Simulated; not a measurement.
# BNH3 (quartet): wave-function methods side by side at distance B1–H4 along a hydrogen transfer = 1.279 Å, cc-pVDZ, part 2 of 2

Gaussian basis; cc-pVDZ, core rule «outside noble gas», up to 2 orbitals frozen. The steps go on from the part before.

## (9) CASSCF and MRCISD+Q, 5 electrons in 5 orbitals

Input file in.yaml:

```yaml
crystal:
  periodic: [false, false, false]
  atoms:
    - {symbol: B, position_ang: [-1.427838, 0.000000, 0.000000]}
    - {symbol: H, position_ang: [-2.024572, 1.033571, 0.000000]}
    - {symbol: H, position_ang: [-2.024572, -1.033571, 0.000000]}
    - {symbol: H, position_ang: [-0.148838, 0.000000, 0.000000]}
    - {symbol: N, position_ang: [1.404162, 0.000000, 0.000000]}
basis:
  gaussian: {orbitals: cc-pVDZ}
magnetization: {spin_polarized: false, initial_magnetization: 3}
correlation: {method: fic_mrcisd_q, electrons: outside_noble_gas, active_space: {window: {electrons: 5, orbitals: 5}}}
```

Started as:

```sh
> dft run in.yaml --threads 1 --pin off --events-out ev --progress --plain --max-ram 2393MiB
```

What it wrote, shortened:

```text
Functional definition: HF
  name "HF"
  cite "Fock, Z. Phys. 61, 126 (1930) doi:10.1007/BF01340294"
  parent pbe
[...]
399 factors; integrals over basis functions are off by at most 1.2e-3 eV
[...]
mean field -2197.03324984 eV, -80.7394827291 hartree, gradient 1.9e-6 eV, S^2 3.750000; 0 other end points of the search recorded, 0 dependent functions left out
reference -2197.03324984 eV, -80.7394827291 hartree; 9, 6 occupied and 34, 37 virtual orbitals, 399 factors
state -2197.46785965 eV, -80.7554543448 hartree
contracted CI cycle   1: correlation 0.00000000 eV, 0.0000000000 hartree, residual 1.99e1 eV
contracted CI cycle   2: correlation -5.06156895 eV, -0.1860092282 hartree, residual 2.53e0 eV
contracted CI cycle   3: correlation -5.15622483 eV, -0.1894877675 hartree, residual 6.10e-1 eV
contracted CI cycle   4: correlation -5.16219618 eV, -0.1897072106 hartree, residual 1.53e-1 eV
[...]
contracted CI cycle   6: correlation -5.22909299 eV, -0.1921656230 hartree, residual 3.10e-2 eV
contracted CI cycle   7: correlation -5.22911020 eV, -0.1921662556 hartree, residual 1.06e-2 eV
contracted CI cycle   8: correlation -5.22911235 eV, -0.1921663344 hartree, residual 3.43e-3 eV
contracted CI cycle   9: correlation -5.22911256 eV, -0.1921663423 hartree, residual 1.06e-3 eV
contracted CI cycle  10: correlation -5.22911259 eV, -0.1921663431 hartree, residual 3.72e-4 eV
state -2197.39014890 eV, -80.7525985276 hartree; corrected -2203.04666453 eV, -80.9604716429 hartree
state -2197.39014890 eV, -80.7525985276 hartree; corrected -2203.04666453 eV, -80.9604716429 hartree
the orbitals are reached from a further start. From the first start the search ends at -2197.46785874 eV, -80.7554543114 hartree
WARN: the results are in doubt because another end's mean lies 0.078 eV lower, and its corrected mean 0.012 eV higher
Total energy: -2203.04666453 eV, -80.9604716429 hartree
In doubt: another end's mean lies 0.078 eV lower, and its corrected mean 0.012 eV higher
```

Wall time 2 s (1 thread of Arm Neoverse V1, shared host).

From the report: 17 determinants; active occupations 1.98, 1.00, 1.00, 1.00, 0.02. The program marks this result as in doubt; its last lines say why.

## (10) CASSCF and NEVPT2, 5 electrons in 5 orbitals

in.yaml: that of step 9 with these lines changed.

```diff
@@ -11,2 +11,2 @@
 magnetization: {spin_polarized: false, initial_magnetization: 3}
-correlation: {method: fic_mrcisd_q, electrons: outside_noble_gas, active_space: {window: {electrons: 5, orbitals: 5}}}
+correlation: {method: sc_nevpt2, electrons: outside_noble_gas, active_space: {window: {electrons: 5, orbitals: 5}}}
```

Launched as before.

What it wrote, shortened:

```text
Functional definition: HF
  name "HF"
  cite "Fock, Z. Phys. 61, 126 (1930) doi:10.1007/BF01340294"
  parent pbe
[...]
399 factors; integrals over basis functions are off by at most 1.2e-3 eV
[...]
mean field -2197.03324984 eV, -80.7394827291 hartree, gradient 1.9e-6 eV, S^2 3.750000; 0 other end points of the search recorded, 0 dependent functions left out
reference -2197.03324984 eV, -80.7394827291 hartree; 9, 6 occupied and 34, 37 virtual orbitals, 399 factors
state -2197.46785965 eV, -80.7554543448 hartree
state -2197.46785965 eV, -80.7554543448 hartree; corrected -2201.82860135 eV, -80.9157086467 hartree
state -2197.39014890 eV, -80.7525985276 hartree
state -2197.39014890 eV, -80.7525985276 hartree; corrected -2201.79598255 eV, -80.9145099278 hartree
state -2197.46785965 eV, -80.7554543448 hartree; corrected -2201.82860135 eV, -80.9157086467 hartree
Total energy: -2201.82860135 eV, -80.9157086467 hartree
```

Wall time 0.87 s (1 thread of Arm Neoverse V1, shared host).

From the report: 11 determinants; active occupations 1.98, 1.00, 1.00, 1.00, 0.02.

## (11) CASSCF and MRCISD+Q, 11 electrons in 11 orbitals

in.yaml: that of step 10 with these lines changed.

```diff
@@ -11,2 +11,2 @@
 magnetization: {spin_polarized: false, initial_magnetization: 3}
-correlation: {method: sc_nevpt2, electrons: outside_noble_gas, active_space: {window: {electrons: 5, orbitals: 5}}}
+correlation: {method: fic_mrcisd_q, electrons: outside_noble_gas, active_space: {window: {electrons: 11, orbitals: 11}, shells: [{species: B, l: s, shell: 2}, {species: B, l: p, shell: 2}, {species: H, l: s, shell: 1}, {species: "N", l: s, shell: 2}, {species: "N", l: p, shell: 2}]}}
```

Same command.

What it wrote, shortened:

```text
Functional definition: HF
  name "HF"
  cite "Fock, Z. Phys. 61, 126 (1930) doi:10.1007/BF01340294"
  parent pbe
[...]
777 factors; integrals over basis functions are off by at most 2.2e-7 eV
[...]
mean field -2197.03325934 eV, -80.7394830783 hartree, gradient 1.9e-6 eV, S^2 3.750000; 0 other end points of the search recorded, 0 dependent functions left out
reference -2197.03325934 eV, -80.7394830783 hartree; 9, 6 occupied and 34, 37 virtual orbitals, 777 factors
state -2198.55625936 eV, -80.7954522964 hartree
contracted CI cycle   1: correlation 0.00000000 eV, 0.0000000000 hartree, residual 1.83e1 eV
contracted CI cycle   2: correlation -4.06936243 eV, -0.1495463110 hartree, residual 3.19e0 eV
contracted CI cycle   3: correlation -4.20836646 eV, -0.1546546150 hartree, residual 7.61e-1 eV
contracted CI cycle   4: correlation -4.21735846 eV, -0.1549850649 hartree, residual 2.16e-1 eV
contracted CI cycle   5: correlation -4.21804517 eV, -0.1550103008 hartree, residual 5.62e-2 eV
contracted CI cycle   6: correlation -4.21809439 eV, -0.1550121096 hartree, residual 1.60e-2 eV
contracted CI cycle   7: correlation -4.21809801 eV, -0.1550122426 hartree, residual 3.75e-3 eV
contracted CI cycle   8: correlation -4.21809821 eV, -0.1550122501 hartree, residual 1.13e-3 eV
state -2198.55625936 eV, -80.7954522964 hartree; corrected -2203.03114011 eV, -80.9599011308 hartree
Total energy: -2203.03114011 eV, -80.9599011308 hartree
Checks for a lower state left out: starts, orbital_swaps
```

Wall time 15 s (1 thread of Arm Neoverse V1, shared host); peak memory 0.93 GiB.

From the report: 27,312 determinants; active occupations 2.00, 1.98, 1.98, 1.97, 1.00, 1.00, 1.00, 0.02, 0.02, 0.02, 0.01.

## (12) CASSCF and NEVPT2, 11 electrons in 11 orbitals

Input file in.yaml:

```yaml
crystal:
  periodic: [false, false, false]
  atoms:
    - {symbol: B, position_ang: [-1.427838, 0.000000, 0.000000]}
    - {symbol: H, position_ang: [-2.024572, 1.033571, 0.000000]}
    - {symbol: H, position_ang: [-2.024572, -1.033571, 0.000000]}
    - {symbol: H, position_ang: [-0.148838, 0.000000, 0.000000]}
    - {symbol: N, position_ang: [1.404162, 0.000000, 0.000000]}
basis:
  gaussian: {orbitals: cc-pVDZ}
magnetization: {spin_polarized: false, initial_magnetization: 3}
correlation: {method: sc_nevpt2, electrons: outside_noble_gas, active_space: {window: {electrons: 11, orbitals: 11}, shells: [{species: B, l: s, shell: 2}, {species: B, l: p, shell: 2}, {species: H, l: s, shell: 1}, {species: "N", l: s, shell: 2}, {species: "N", l: p, shell: 2}]}}
```

Launched as before.

What it wrote:

```text
Functional definition: HF
  name "HF"
  cite "Fock, Z. Phys. 61, 126 (1930) doi:10.1007/BF01340294"
  parent pbe
  exchange = exact_x
  correlation = 0
777 factors; integrals over basis functions are off by at most 2.2e-7 eV
mean field evaluation 1: about -2195.1691 eV, gradient 1.2e1 eV
mean field evaluation 2: about -2195.1692 eV, gradient 1.2e1 eV
mean field evaluation 4: about -2196.9705 eV, gradient 2.4e0 eV
mean field evaluation 8: about -2197.0333 eV, gradient 7.6e-4 eV
mean field -2197.03325934 eV, -80.7394830783 hartree, gradient 1.9e-6 eV, S^2 3.750000; 0 other end points of the search recorded, 0 dependent functions left out
reference -2197.03325934 eV, -80.7394830783 hartree; 9, 6 occupied and 34, 37 virtual orbitals, 777 factors
state -2198.55625936 eV, -80.7954522964 hartree
state -2198.55625936 eV, -80.7954522964 hartree; corrected -2201.91009652 eV, -80.9187035389 hartree
Total energy: -2201.91009652 eV, -80.9187035389 hartree
Checks for a lower state left out: starts, orbital_swaps
```

Run time: 9 s. Hardware: 1 thread of Arm Neoverse V1, shared host.

From the report: 27,312 determinants; active occupations 2.00, 1.98, 1.98, 1.97, 1.00, 1.00, 1.00, 0.02, 0.02, 0.02, 0.01.

## (13) How many determinants matter

Natural occupations of the CASSCF valence state about the gap (report; correlated orbitals 3 to 11): 1.980, 1.970, 1.001, 1.000, 1.000, 0.023, 0.018, 0.017, 0.009. The count of effectively unpaired electrons, Σ n²(2 − n)², is 3.01; a single determinant of this spin has 3.

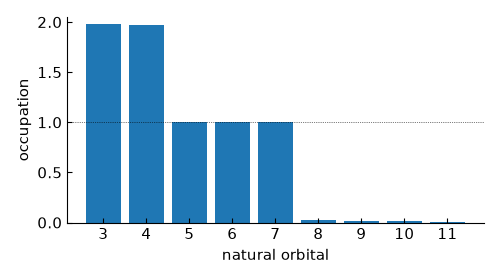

Natural occupations of the CASSCF valence state.

## (14) Misses and costs

The yardstick is UCCSDT(Q), where the cluster series has nearly closed. Rows without a time come out of other runs: HF, MP2 and CCSD of CCSD(T), CCSDT of CCSDT(Q), CASSCF and MRCISD of the multireference runs.

Differences are taken before rounding.

| method | energy from the lowest RHF (meV) | from UCCSDT(Q) (meV) | time |
| --- | --- | --- | --- |
| RHF | 0.0 | +6007.8 |  |
| UHF | -130.4 | +5877.4 |  |
| RMP2 | -4772.0 | +1235.8 |  |
| UMP2 | -4794.5 | +1213.3 |  |
| CISD | -5552.5 | +455.3 | 12 s |
| RCCSD | -5899.5 | +108.3 |  |
| UCCSD | -5902.0 | +105.8 |  |
| RCCSD(T) | -5984.4 | +23.4 | 0.93 s |
| UCCSD(T) | -5986.2 | +21.7 | 0.93 s |
| BCCD(T) | -5984.3 | +23.5 | 1.2 s |
| RCCSDT | -6002.9 | +4.9 |  |
| UCCSDT | -6004.7 | +3.1 |  |
| RCCSDT(Q) | -6006.0 | +1.8 | 35 s |
| UCCSDT(Q) | -6007.8 | 0 | 29 s |
| CASSCF pair | -434.6 | +5573.2 |  |
| NEVPT2 pair | -4795.4 | +1212.5 | 0.87 s |
| CASSCF valence | -1523.0 | +4484.8 |  |
| NEVPT2 valence | -4876.8 | +1131.0 | 9 s |
| MRCISD valence | -5741.1 | +266.7 |  |
| MRCISD+Q valence | -5997.9 | +9.9 | 15 s |

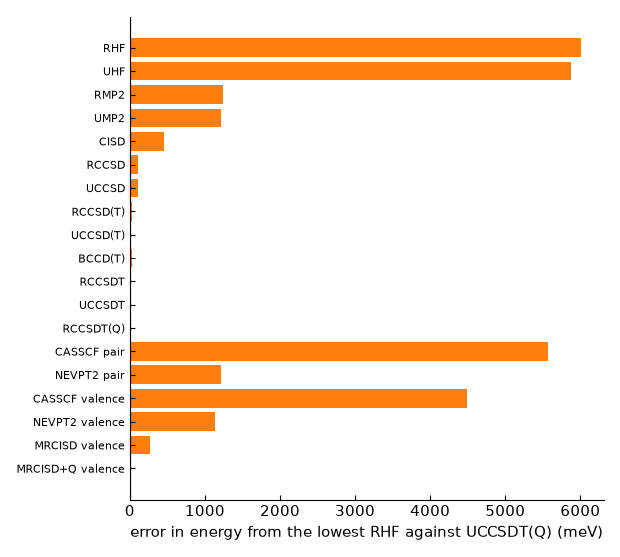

Error of each method against UCCSDT(Q).

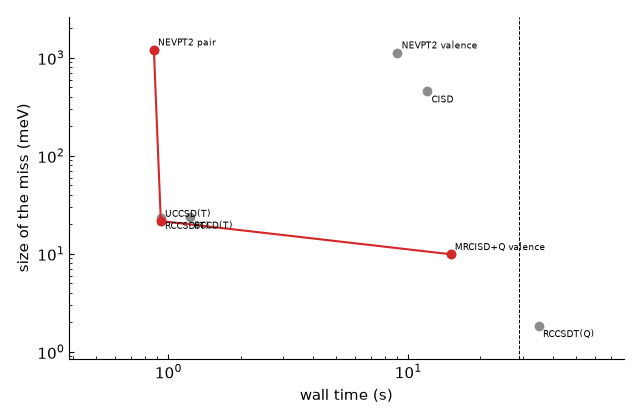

Miss against cost. Red marks the levels that no quicker level drawn beats (of those quicker than the yardstick), and the dashed line is the time of UCCSDT(Q). Times are from a shared host.

Not comparable, so not listed: CASSCF and MRCISD+Q, 5 electrons in 5 orbitals (they don't share determinant, frozen orbitals or solution with the rows shown, or repeat one).

## (15) Summary of results

This closing draws on all 2 parts.

| quantity | value |
| --- | --- |
| UCCSDT(Q) below the RHF energy | -6.0078 eV |
| RMP2 from UCCSDT(Q) | +1235.8 meV |
| UMP2 from UCCSDT(Q) | +1213.3 meV |
| RCCSD from UCCSDT(Q) | +108.3 meV |
| RCCSD(T) from UCCSDT(Q) | +23.4 meV |
| UCCSD(T) from UCCSDT(Q) | +21.7 meV |
| RCCSDT(Q) from UCCSDT(Q) | +1.8 meV |
| NEVPT2 pair from UCCSDT(Q) | +1212.5 meV |
| NEVPT2 valence from UCCSDT(Q) | +1131.0 meV |
| MRCISD+Q valence from UCCSDT(Q) | +9.9 meV |
| levels within 1 kcal/mol (43 meV) | RCCSD(T), UCCSD(T), BCCD(T), RCCSDT, UCCSDT, RCCSDT(Q), MRCISD+Q valence |
| T1 diagnostic | 0.018 |
| effectively unpaired electrons | 3.01 |

**Reading.** RCCSD(T) misses by +23.4 meV, 0.4 % of the correlation energy. One determinant dominates. Of the multireference levels listed MRCISD+Q valence comes nearest in total energy (+9.9 meV), which doesn't show that its space is the better one. These misses are within one basis, not against nature; the frozen cores of restricted and unrestricted runs differ, which can shift their rows.

MRCISD+Q valence reaches 9.9 meV from the reference in 15 s, where UCCSDT(Q) took 29 s; the quickest level in the cost chart, NEVPT2 pair, takes 0.87 s and misses by 1212.5 meV.
